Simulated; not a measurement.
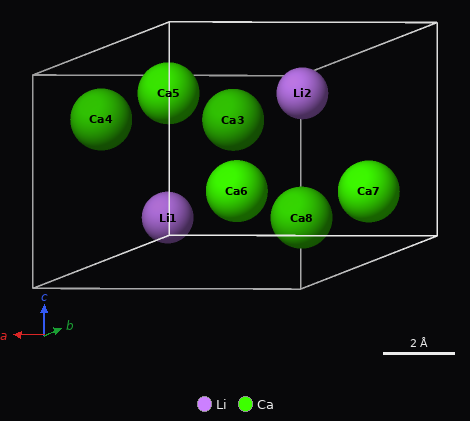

*The structure (spheres-only view of the cell of the calculation, seen at an oblique angle; atoms are numbered from 1 in the order of the input). An atom can appear more than once, as a periodic image.*

Run report: LiCa3, single-point calculation

- system: LiCa3 (8 atoms in the cell)
- method: DFT PBEsol, scalar-relativistic, plane waves, PAW, no spin polarisation

The structure derives from a Materials Project entry. Figures and captions count atoms from 1; the log counts them from 0 in places.

Input:
```yaml
crystal:
  lattice:
    - [7.5849382252, 0.0, 0.0]
    - [-3.7924691126, 6.5687491891, 0.0]
    - [0.0, 0.0, 6.21285476]
  atoms:
    - { symbol: Li, position: [0.66666667, 0.33333333, 0.25] }
    - { symbol: Li, position: [0.33333333, 0.66666667, 0.75] }
    - { symbol: Ca, position: [0.33813868, 0.16906934, 0.75] }
    - { symbol: Ca, position: [0.83093066, 0.16906934, 0.75] }
    - { symbol: Ca, position: [0.83093066, 0.66186132, 0.75] }
    - { symbol: Ca, position: [0.66186132, 0.83093066, 0.25] }
    - { symbol: Ca, position: [0.16906934, 0.83093066, 0.25] }
    - { symbol: Ca, position: [0.16906934, 0.33813868, 0.25] }
basis:
  ecutwfc: 420
  fft_grid_basis: typed
kpoints:
  mp_grid: { grid: [6, 6, 6] }
hamiltonian:
  xc: pbesol
  pseudopotentials: { kind: paw }
scf:
  occupations: { method: gaussian, width: 0.05 }
output:
  forces: true
  stress: true
  eigenvalues: true
  bader: true
  write_density: true
  volumetric_format: npy
```

Hardware: 2 threads of Arm Neoverse N1, 98 GiB of memory available, shared host.

Launched with:
```bash
dft run input.yaml --threads 2 --pin off --max-ram 4096MiB --backend cpu --events-out ev --progress --plain --runs-dir out
```

Log:
```
Engine: dft, aarch64-unknown-linux-gnu
Pseudopotentials: kind: paw
Pseudopotential: Li, paw, valence charge 3, recommended cutoff 420 eV (normal), Li.paw
Pseudopotential: Ca, paw, valence charge 10, recommended cutoff 420 eV (normal), Ca.paw
Functional definition: PBEsol
  exchange = pbesol_x
  correlation = pbesol_c
Crystal: 8 atoms, lattice volume = 309.547 Å³
Basis set: ecut = 420 eV, 6033 PW (Γ), exchange–correlation on 108×108×90 points (8 copies of the dense FFT grid, shifted against one another)
Bands: 41, of which v1, the nominal top of the filled ones, is band 33 counted from 1 (32 counted from 0)
Symmetry: 24 space group operations
Space group: P63/mmc (ITA 194), of the structure as read, at distance tolerance 6.8e-5 Å
k-points: 28 of 216
Non-local potential: Li, projectors of the file, l = 0: 3, l = 1: 2, l = 2: 1
Non-local potential: Ca, projectors of the file, l = 0: 3, l = 1: 2, l = 2: 2
PAW form: soft (Blöchl's): semilocal exchange-correlation on the pseudo side does not see the compensation charge
PAW frozen core: Ca, regenerated for the run's functional, and the local potential with it (the file was generated under x = pbe(κ = 0.804, μ = 0.2195149727645171), c = pbe(β = 0.06672455060314922))
PAW one-centre angular grid: Li, 110 points (default); XC on 64 Gauss nodes
PAW one-centre angular grid: Ca, 110 points (default); XC on 64 Gauss nodes
Initial density: superposition of atomic densities (neutral atoms: chi_scale 0, normalization atom), corrected by the library's trained network
Initial wavefunctions: pseudopotential atomic-orbital guess
Functional: x = pbesol(κ = 0.804, μ = 0.12345679012345678), c = pbesol(β = 0.046)
SCF iter   1: F=—  HF=-11167.869984 eV  |F-HF|=—  |Δ(HF+E_count)|=         —  Δρ=1.95e-3  dr2=1.21e-2  ethr=1.77e-3  ⟨swp⟩=12.8  Hψ=6990  notcnv=0
preconditioner: auto → Kerker (q_TF=auto, 2.109 Å⁻¹)  [metal: Δε(μ)=0.027 eV  Ē_g=2.020 eV  σ=0.050 eV  W_gap=0.28  n_scr=46 (ndim 8)  ℏωp=7.9 eV  f_vac=0.000  D(μ)=9.51/eV (n_scr^D=70)]
SCF iter   2: F=—  HF=-11167.867787 eV  |F-HF|=—  |Δ(HF+E_count)|=   2.20e-3  Δρ=9.47e-4  dr2=3.40e-3  ethr=1.84e-5  ⟨swp⟩=2.8  Hψ=2559  notcnv=0  defer=46
SCF iter   3: F=—  HF=-11167.866751 eV  |F-HF|=—  |Δ(HF+E_count)|=   1.04e-3  Δρ=2.62e-4  dr2=4.52e-4  ethr=5.15e-6  ⟨swp⟩=2.0  Hψ=2027  notcnv=0  defer=46
SCF iter   4: F=—  HF=-11167.866670 eV  |F-HF|=—  |Δ(HF+E_count)|=   8.07e-5  Δρ=6.26e-5  dr2=3.27e-5  ethr=6.85e-7  ⟨swp⟩=2.0  Hψ=1211  notcnv=0  defer=46
SCF iter   5: F=—  HF=-11167.866550 eV  |F-HF|=—  |Δ(HF+E_count)|=   1.20e-4  Δρ=2.31e-5  dr2=2.55e-6  ethr=4.95e-8  ⟨swp⟩=2.0  Hψ=1305  notcnv=0  defer=46
SCF iter   6: F=—  HF=-11167.866549 eV  |F-HF|=—  |Δ(HF+E_count)|=   6.18e-7  Δρ=6.67e-6  dr2=2.01e-7  ethr=3.86e-9  ⟨swp⟩=2.3  Hψ=1576  notcnv=0  defer=46
SCF iter   7: F=-11167.866549 eV  HF=-11167.866549 eV  |F-HF|=6.95e-9  |Δ(HF+E_count)|=   5.15e-8  Δρ=2.40e-6  dr2=2.56e-8  ethr=1.52e-10  ⟨swp⟩=11.5  Hψ=4509  notcnv=0
SCF 1 converged in 7 iterations: F = -11167.866549 eV  dr2 = 2.56e-8
  greatest PAW one-centre occupation: 0.999 electrons in one spin orbital (limit 2), on the Li atom at site 1 (counted from 0), in its partial waves of l = 0
SCF converged after 7 iterations
Free energy (F): -11167.866549 eV
Harris-Foulkes:  -11167.866549 eV  (|F-HF|=6.95e-9)
Internal energy: -11167.854445 eV  (E = F + TS)
E sigma→0 (E₀):  -11167.860497 eV
Entropy (-TS):   -0.012104 eV (-1.513 meV/atom)
Fermi energy:    4.013167 eV
--- Per-component energies (eV) ---
  E_band       = -1269.790388
  E_kinetic    = 1691.078891
  E_local      = -5612.784499  (includes V_loc(G=0)·N_el)
  E_nonlocal   = 321.518926
  E_hartree    = 1887.327823
  E_xc         = -823.434433
  E_vxc        = -1032.356555  (∫ρ·V_xc dr)
  E_paw        = -5059.348853  (= ΣΔE_a)
  E_vpaw       = -411.904844  (= ΣTr[D̂ρ^β])
  E_aug_tail   = -0.000007  (compensation charges beyond the density's cutoff)
  E_ewald      = -3572.925058
  E_core_change = 0.712766  (= ΣΔE_core)
  E_smearing   = -0.012104  (= −TS)
  E_closure    = 0.000000  (closes the sum)
  Σ components = -11167.866549   (vs F -11167.866549, Δ=0.00e0)
--- Forces (eV/Å), atoms counted from 1 ---
  atom   1  Li    -0.00000000     0.00000000     0.00000000
  atom   2  Li     0.00000000    -0.00000000     0.00000000
  atom   3  Ca    -0.04890528    -0.02823548     0.00000000
  atom   4  Ca     0.04890528    -0.02823548    -0.00000000
  atom   5  Ca     0.00000000     0.05647095     0.00000000
  atom   6  Ca     0.04890528     0.02823548    -0.00000000
  atom   7  Ca    -0.04890528     0.02823548     0.00000000
  atom   8  Ca     0.00000000    -0.05647095     0.00000000
  max |Σ_I F_I| component: 6.94e-18 eV/Å
--- Stress (GPa, compression-positive) ---
       -0.905438       0.000000      -0.000000
        0.000000      -0.905438       0.000000
       -0.000000       0.000000      -0.979591
  P = ⅓ Tr σ = -0.9302 GPa (-9.302 kbar)
--- Band table (eV; the first three rows and the last of 28) ---
  k-point 0: bands = ["-42.0188", "-42.0188", "-37.9528", "-37.9403", "-37.9391", "-37.9391", "-37.9330", "-37.9330", "-19.0945", "-19.0686", "-19.0666", "-19.0470", "-19.0470", "-19.0387", "-19.0387", "-19.0233", "-19.0233", "-18.9987", "-18.9672", "-18.9672", "-18.9588", "-18.9521", "-18.9496", "-18.9496", "-18.9474", "-18.9474", "0.1304", "3.1864", "3.1864", "3.2400", "3.3527", "3.4638", "3.4938", "3.4938", "3.9091", "4.1108", "4.7794", "4.8148", "4.8148", "4.9149", "4.9149"]
  k-point 1: bands = ["-42.0188", "-42.0188", "-37.9519", "-37.9411", "-37.9387", "-37.9387", "-37.9334", "-37.9334", "-19.0937", "-19.0773", "-19.0558", "-19.0558", "-19.0521", "-19.0437", "-19.0437", "-19.0098", "-19.0098", "-18.9961", "-18.9668", "-18.9668", "-18.9614", "-18.9590", "-18.9497", "-18.9497", "-18.9472", "-18.9472", "0.2480", "2.7008", "3.2769", "3.2925", "3.2925", "3.4687", "3.5514", "3.5514", "4.1023", "4.4854", "4.6419", "4.7716", "4.7716", "4.8004", "4.8004"]
  k-point 2: bands = ["-42.0188", "-42.0188", "-37.9496", "-37.9434", "-37.9376", "-37.9376", "-37.9345", "-37.9345", "-19.0914", "-19.0835", "-19.0635", "-19.0635", "-19.0542", "-19.0542", "-19.0299", "-18.9898", "-18.9898", "-18.9888", "-18.9776", "-18.9688", "-18.9678", "-18.9678", "-18.9498", "-18.9498", "-18.9479", "-18.9479", "0.5941", "1.8717", "3.3651", "3.4730", "3.5844", "3.5844", "3.7117", "3.7117", "4.1139", "4.3991", "4.4666", "4.4666", "4.6234", "4.6234", "5.0702"]
  k-point 27: bands = ["-42.0188", "-42.0188", "-37.9423", "-37.9423", "-37.9403", "-37.9403", "-37.9361", "-37.9361", "-19.0541", "-19.0541", "-19.0504", "-19.0504", "-19.0402", "-19.0402", "-19.0139", "-19.0139", "-19.0056", "-19.0056", "-18.9846", "-18.9846", "-18.9765", "-18.9765", "-18.9623", "-18.9623", "-18.9569", "-18.9569", "2.1117", "2.1117", "2.1745", "2.1745", "2.5191", "2.5191", "4.3218", "4.3218", "4.5198", "4.5198", "4.8736", "4.8736", "5.2578", "5.2578", "5.4030"]
--- Bader charges: 8 sites ---
  site symbol  charge [e]  shift [e] shared [e]
     0     Li      0.8083     0.0011     0.8058
     1     Li      0.8083     0.0011     0.8057
     2     Ca     -0.2630     0.0004    -0.2686
     3     Ca     -0.2629     0.0004    -0.2686
     4     Ca     -0.2630     0.0004    -0.2686
     5     Ca     -0.2630     0.0004    -0.2686
     6     Ca     -0.2629     0.0004    -0.2686
     7     Ca     -0.2629     0.0004    -0.2686
  maxima off the nuclei: 2, with 0.0389 electrons
  on the straight line to a nucleus their density falls by 4.5e-5 of itself; PAW files or a low cutoff
  can make one that falls by little (a run on other files and one at a higher cutoff tell): if they did, read the shared
  charge, to which what the maxima have on the atom's side is counted
  estimated error of the sums over rays = 3.4e-4 e
```

Summary:

| quantity | value |
| --- | --- |
| outcome | converged |
| space group (tolerance 0.01 Å) | P6₃/mmc (194) |
| electrons treated | 66 |
| free energy | −11167.8665 eV |
| Fermi energy | 4.013 eV |
| gap on the k-point mesh | none (metallic) |
| pressure | −0.93 GPa |
| largest force (length of the vector) | 0.056 eV/Å |
| wall time | 57 s (CPU time 1.9 min) |
| peak memory | 0.64 GiB |
